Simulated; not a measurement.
**Ti₂O₃: single-point calculation**

System: Ti₂O₃ (P1, 10 atoms in the cell).
Method: DFT PBEsol, scalar-relativistic, plane waves, PAW, no spin polarisation.

The structure derives from a Materials Project entry. It belongs to a series of runs on one base structure; here: all atoms moved at random (sigma 0.22 A a component). Figures and captions count atoms from 1; the log counts them from 0 in places.

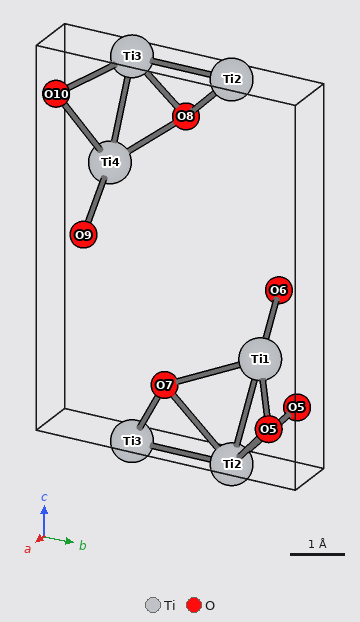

Figure 1. The input geometry (ball-and-stick view of the cell of the calculation, set on other vectors, seen slightly off an axis; atoms are numbered from 1 in the order of the input). An atom can appear more than once, as a periodic image.

Input file:
```yaml
crystal:
  lattice:
    - [5.0606448829, 0.0, -0.0074576704]
    - [0.0, 2.9532442808, 0.0]
    - [-1.4556619525, 0.0, 7.1689855002]
  atoms:
    - { symbol: Ti, position: [0.1541095829, 0.1688137614, 0.6930312657] }
    - { symbol: Ti, position: [0.2914545918, 0.4135576216, 0.0013463246] }
    - { symbol: Ti, position: [0.6980421363, 0.6180802743, 1.0161860131] }
    - { symbol: Ti, position: [0.7936585963, 0.7116870416, 0.3120480824] }
    - { symbol: O, position: [0.0960086893, 0.9371016504, 0.8527140077] }
    - { symbol: O, position: [0.1424380077, 0.7229141031, 0.5432271558] }
    - { symbol: O, position: [0.536197343, 0.2873021222, 0.8262617867] }
    - { symbol: O, position: [0.50575508, 0.7634648331, 0.1504969165] }
    - { symbol: O, position: [0.8384938389, 0.1902513581, 0.4773294218] }
    - { symbol: O, position: [0.9438421337, 0.1868272341, 0.1273590256] }
basis:
  ecutwfc: 420
kpoints:
  mp_grid: { grid: [8, 12, 6] }
hamiltonian:
  xc: pbesol
scf:
  occupations: { method: gaussian, width: 0.03 }
output:
  forces: true
  stress: true
  eigenvalues: true
  write_density: true
  write_potential: true
  elf: true
  volumetric_format: npy
```

Run on 2 threads of AMD EPYC (Zen 3), 32 GiB of memory available, shared host.

Run as:
```bash
dft run input.yaml --threads 2 --pin off --max-ram 5120MiB --backend cpu --events-out ev --progress --plain --runs-dir out
```

What the program printed:
```
Engine: dft, x86_64-unknown-linux-gnu
Pseudopotentials: kind: paw
Pseudopotential: Ti, paw, valence charge 12, recommended cutoff 420 eV (normal), Ti.paw
Pseudopotential: O, paw, valence charge 6, recommended cutoff 420 eV (normal), O.paw
Functional definition: PBEsol
  exchange = pbesol_x
  correlation = pbesol_c
Crystal: 10 atoms, lattice volume = 107.111 Å³
Basis set: ecut = 420 eV, 2067 PW (Γ), exchange–correlation on 72×40×100 points (8 copies of the dense FFT grid, shifted against one another)
Bands: 52, of which v1, the nominal top of the filled ones, is band 42 counted from 1 (41 counted from 0)
Symmetry: 1 space group operations
Space group: P1 (ITA 1), of the structure as read, at distance tolerance 4.7e-5 Å
k-points: 292 of 576 (time reversal used)
Non-local potential: Ti, projectors of the file, l = 0: 3, l = 1: 2, l = 2: 3, l = 3: 1
Non-local potential: O, projectors of the file, l = 0: 2, l = 1: 2, l = 2: 1
PAW form: soft (Blöchl's): semilocal exchange-correlation on the pseudo side does not see the compensation charge
PAW frozen core: Ti, regenerated for the run's functional, and the local potential with it (the file was generated under x = pbe(κ = 0.804, μ = 0.2195149727645171), c = pbe(β = 0.06672455060314922))
PAW frozen core: O, regenerated for the run's functional, and the local potential with it (the file was generated under x = pbe(κ = 0.804, μ = 0.2195149727645171), c = pbe(β = 0.06672455060314922))
PAW one-centre angular grid: Ti, 590 points (default); XC on 64 Gauss nodes
PAW one-centre angular grid: O, 110 points (default); XC on 64 Gauss nodes
Initial density: superposition of atomic densities (neutral atoms: chi_scale 0, normalization atom), corrected by the library's trained network
Initial wavefunctions: pseudopotential atomic-orbital guess
Functional: x = pbesol(κ = 0.804, μ = 0.12345679012345678), c = pbesol(β = 0.046)
SCF iter   1: F=—  HF=-13259.267095 eV  |F-HF|=—  |Δ(HF+E_count)|=         —  Δρ=2.48e-2  dr2=1.13e0  ethr=1.77e-3  ⟨swp⟩=7.4  Hψ=66536  notcnv=0  defer=66
preconditioner: auto → LDOS  [metal: Δε(μ)=0.004 eV  Ē_g=10.712 eV  σ=0.030 eV  W_gap=0.07  n_scr=32 (ndim 8)  ℏωp=25.9 eV  f_vac=0.144  D(μ)=3.85/eV (n_scr^D=32)  β→1.0]
SCF iter   2: F=—  HF=-13259.191571 eV  |F-HF|=—  |Δ(HF+E_count)|=   7.55e-2  Δρ=1.78e-2  dr2=3.12e-1  ethr=1.35e-3  ⟨swp⟩=2.1  Hψ=25872  notcnv=0  defer=815
SCF iter   3: F=—  HF=-13259.137865 eV  |F-HF|=—  |Δ(HF+E_count)|=   5.37e-2  Δρ=5.59e-3  dr2=6.48e-2  ethr=3.72e-4  ⟨swp⟩=2.1  Hψ=22906  notcnv=0  defer=815
SCF iter   4: F=—  HF=-13259.133273 eV  |F-HF|=—  |Δ(HF+E_count)|=   4.59e-3  Δρ=2.10e-3  dr2=8.16e-3  ethr=7.71e-5  ⟨swp⟩=2.1  Hψ=19065  notcnv=0  defer=809
SCF iter   5: F=—  HF=-13259.132515 eV  |F-HF|=—  |Δ(HF+E_count)|=   7.58e-4  Δρ=6.15e-4  dr2=6.29e-4  ethr=9.71e-6  ⟨swp⟩=3.0  Hψ=25016  notcnv=0  defer=809
SCF iter   6: F=—  HF=-13259.132469 eV  |F-HF|=—  |Δ(HF+E_count)|=   4.61e-5  Δρ=1.76e-4  dr2=3.47e-5  ethr=7.49e-7  ⟨swp⟩=2.3  Hψ=18065  notcnv=0  defer=809
SCF iter   7: F=—  HF=-13259.132517 eV  |F-HF|=—  |Δ(HF+E_count)|=   4.86e-5  Δρ=6.02e-5  dr2=5.31e-6  ethr=4.13e-8  ⟨swp⟩=2.0  Hψ=20234  notcnv=0  defer=809
SCF iter   8: F=—  HF=-13259.132517 eV  |F-HF|=—  |Δ(HF+E_count)|=   1.28e-7  Δρ=2.32e-5  dr2=9.32e-7  ethr=6.32e-9  ⟨swp⟩=2.0  Hψ=20400  notcnv=0  defer=809
SCF iter   9: F=—  HF=-13259.132517 eV  |F-HF|=—  |Δ(HF+E_count)|=   2.76e-8  Δρ=8.55e-6  dr2=1.47e-7  ethr=1.11e-9  ⟨swp⟩=2.4  Hψ=19201  notcnv=0  defer=809
SCF iter  10: F=-13259.132517 eV  HF=-13259.132517 eV  |F-HF|=8.27e-9  |Δ(HF+E_count)|=   6.41e-9  Δρ=2.89e-6  dr2=1.08e-8  ethr=1.19e-10  ⟨swp⟩=16.7  Hψ=102213  notcnv=0
SCF 1 converged in 10 iterations: F = -13259.132517 eV  dr2 = 1.08e-8
  greatest PAW one-centre occupation: 1.000 electrons in one spin orbital (limit 2), on the Ti atom at site 2 (counted from 0), in its partial waves of l = 1
```

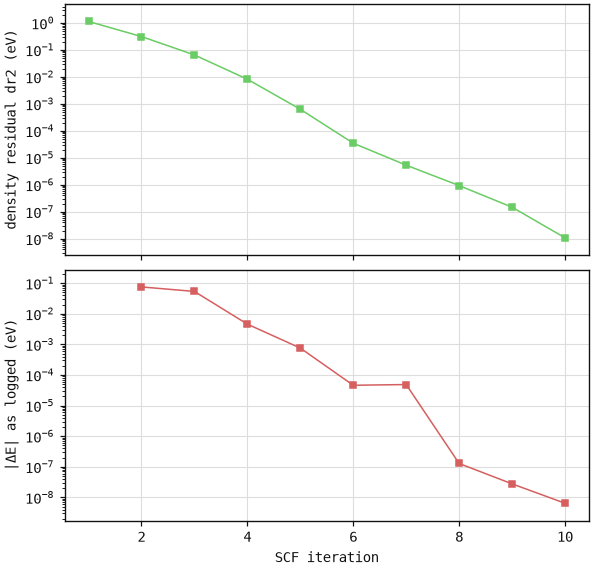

Figure 2. Convergence of the self-consistent field: density residual dr2 and size of the energy change against the SCF iteration. The residual falls at every step.

```
SCF converged after 10 iterations
Free energy (F): -13259.132517 eV
Harris-Foulkes:  -13259.132517 eV  (|F-HF|=8.27e-9)
Internal energy: -13259.130162 eV  (E = F + TS)
E sigma→0 (E₀):  -13259.131340 eV
Entropy (-TS):   -0.002355 eV (-0.236 meV/atom)
Fermi energy:    12.364970 eV
--- Per-component energies (eV) ---
  E_band       = -697.428590
  E_kinetic    = 2218.144310
  E_local      = -7863.323369  (includes V_loc(G=0)·N_el)
  E_nonlocal   = 336.812913
  E_hartree    = 3298.369778
  E_xc         = -840.687441
  E_vxc        = -1069.402648  (∫ρ·V_xc dr)
  E_paw        = -5018.977061  (= ΣΔE_a)
  E_vpaw       = -916.416348  (= ΣTr[D̂ρ^β])
  E_aug_tail   = 0.015610  (compensation charges beyond the density's cutoff)
  E_ewald      = -5390.254166
  E_core_change = 0.769265  (= ΣΔE_core)
  E_smearing   = -0.002355  (= −TS)
  E_closure    = 0.000000  (closes the sum)
  Σ components = -13259.132517   (vs F -13259.132517, Δ=0.00e0)
--- Forces (eV/Å), atoms counted from 1 ---
  atom   1  Ti     7.97938727    10.25616765   -21.77157519
  atom   2  Ti    -6.01103834    -4.27380121     0.81534188
  atom   3  Ti    16.53221038     2.22302209   -13.67822722
  atom   4  Ti     6.38875378    -0.52876280    11.03845741
  atom   5  O     -9.93005845   -12.24980584    16.51937172
  atom   6  O      4.27802558    -1.96829810    -0.59816676
  atom   7  O     -1.37334166    -2.25374592    -1.90159048
  atom   8  O    -13.22465008     7.81501176     9.23313508
  atom   9  O     -4.90673827     1.91118344    -2.02877995
  atom  10  O      0.26754476    -0.93101648     2.37195210
  max |Σ_I F_I| component: 9.50e-5 eV/Å
--- Stress (GPa, compression-positive) ---
       66.665820      10.022281      -8.895760
       10.022282      46.868156       7.337648
       -8.895760       7.337648      99.623206
  P = ⅓ Tr σ = 71.0524 GPa (710.524 kbar)
--- Band table (eV; the first three rows and the last of 292) ---
  k-point 0: bands = ["-45.5041", "-45.0860", "-44.8222", "-44.2741", "-23.6218", "-23.3203", "-22.6004", "-21.8940", "-21.7132", "-21.6927", "-21.2854", "-21.1170", "-21.0095", "-20.7943", "-20.5585", "-19.9007", "-9.1143", "-7.8571", "-7.4940", "-7.1235", "-6.9529", "-5.2268", "2.7852", "3.2261", "3.8606", "4.1335", "4.6298", "4.8356", "5.5176", "5.9699", "6.0962", "6.5505", "6.6653", "6.8589", "6.9282", "7.7291", "8.1582", "8.2176", "8.9273", "10.1734", "11.4949", "12.0222", "12.4375", "12.5918", "13.2945", "13.5249", "13.9923", "14.1422", "14.2836", "14.8501", "15.0242", "15.5327"]
  k-point 1: bands = ["-45.5039", "-45.0869", "-44.8213", "-44.2743", "-23.6367", "-23.2996", "-22.6053", "-21.8934", "-21.7135", "-21.6873", "-21.2860", "-21.1172", "-21.0101", "-20.8132", "-20.5452", "-19.9008", "-9.0831", "-7.8795", "-7.5740", "-7.1327", "-6.8662", "-5.2317", "2.7545", "3.2349", "3.8188", "4.1939", "4.6928", "4.8209", "5.4897", "5.9505", "6.1743", "6.4969", "6.5627", "6.8571", "7.0554", "7.6938", "8.0900", "8.2160", "9.0020", "10.1659", "11.4572", "12.0191", "12.4559", "12.5892", "13.2803", "13.4960", "14.0045", "14.1866", "14.3008", "14.8604", "15.0475", "15.5174"]
  k-point 2: bands = ["-45.5035", "-45.0887", "-44.8196", "-44.2746", "-23.6623", "-23.2621", "-22.6156", "-21.8923", "-21.7142", "-21.6761", "-21.2875", "-21.1175", "-21.0117", "-20.8464", "-20.5230", "-19.9009", "-9.0127", "-7.9576", "-7.6694", "-7.1407", "-6.7423", "-5.2419", "2.7002", "3.2431", "3.7665", "4.2989", "4.7744", "4.8476", "5.4004", "5.9339", "6.2575", "6.3752", "6.5749", "6.9211", "7.1299", "7.5382", "7.9773", "8.2722", "9.1244", "10.1509", "11.3837", "12.0112", "12.4594", "12.6149", "13.2583", "13.4409", "13.9988", "14.3025", "14.3464", "14.8782", "15.0598", "15.5289"]
  k-point 291: bands = ["-45.4529", "-45.0231", "-44.7667", "-44.2551", "-23.5940", "-23.2767", "-22.4883", "-22.2453", "-21.9686", "-21.8279", "-21.7445", "-21.3016", "-21.1773", "-20.8227", "-20.5103", "-19.9932", "-8.6031", "-7.7211", "-7.3452", "-6.8972", "-6.3851", "-5.8162", "2.4020", "3.3065", "3.7218", "4.0891", "4.4498", "4.7637", "5.5657", "5.7824", "6.1842", "6.3956", "6.5833", "6.8604", "7.0637", "7.3357", "7.8363", "8.3744", "9.6899", "10.0133", "11.6318", "12.2205", "13.1327", "13.4876", "13.6440", "13.9703", "14.1811", "14.5209", "14.7467", "15.1872", "15.4511", "15.8606"]
```

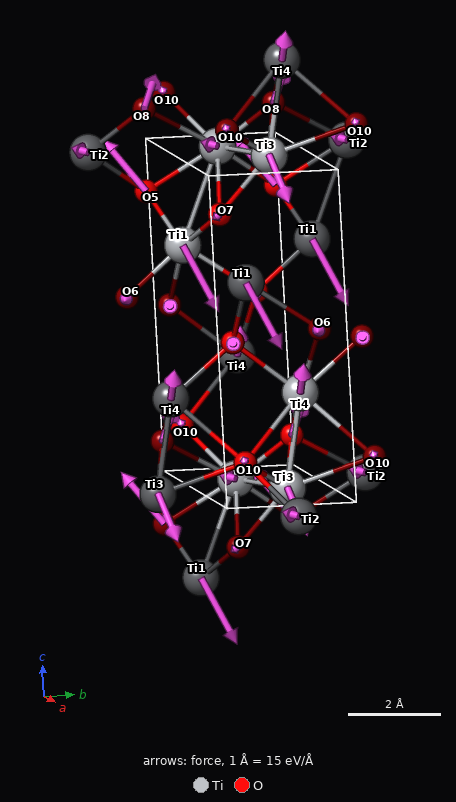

Figure 3. Forces on the atoms as pink arrows (ball-and-stick view of the cell of the calculation, seen slightly off an axis; neighbours outside the cell are drawn fainter; atoms are numbered from 1 in the order of the input). The largest act on Ti1 (25.35 eV/Å); O5 (22.84 eV/Å); Ti3 (21.57 eV/Å); O8 (17.92 eV/Å), among others. The geometry is not a stationary point of this energy.

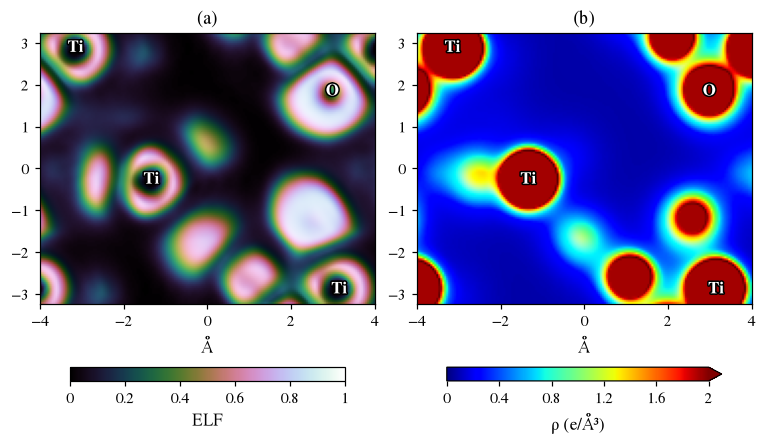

Figure 4. (a) ELF; (b) valence electron density on the (110) plane of the conventional cell. Atoms in the plane: Ti and O. Away from the nuclei the density in this plane falls to 0.009 e/Å³ at its lowest. The strong features right at Ti lie inside the PAW spheres (semicore, d or f shells) and say nothing about bonding. The fields are those of the smooth PAW valence density.

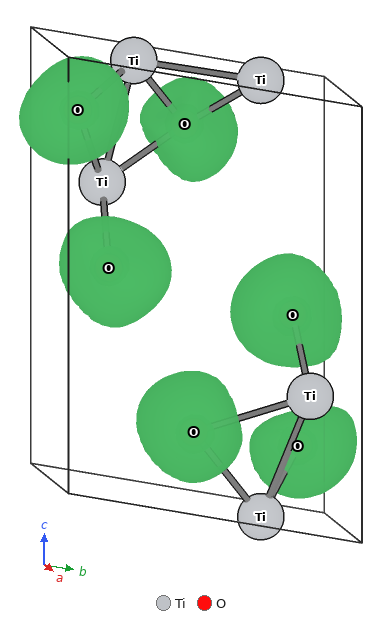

Figure 5. Isosurface of the ELF at 0.65 (green), seen slightly off an axis. Only the valence region is drawn (cores and ρ < 0.01 e/Å³ removed). Sticks mark near contacts. The outline is the cell set on symmetry axes. Along the contacts the grid gives the following. Ti–O (1.43 Å): the ELF is about 0.40 at the midpoint. Ti–Ti (2.13 Å): the ELF is about 0.25 at the midpoint (no shared electron pair).

Results in brief:

- outcome: converged
- space group (tolerance 0.01 Å): P1 (1)
- electrons treated: 84
- free energy: −13259.1325 eV
- Fermi energy: 12.365 eV
- gap on the k-point mesh: none (metallic)
- pressure: 71.05 GPa
- largest force (length of the vector): 25.355 eV/Å
- wall time: 2.1 min (CPU time 4.1 min)
- peak memory: 1.3 GiB
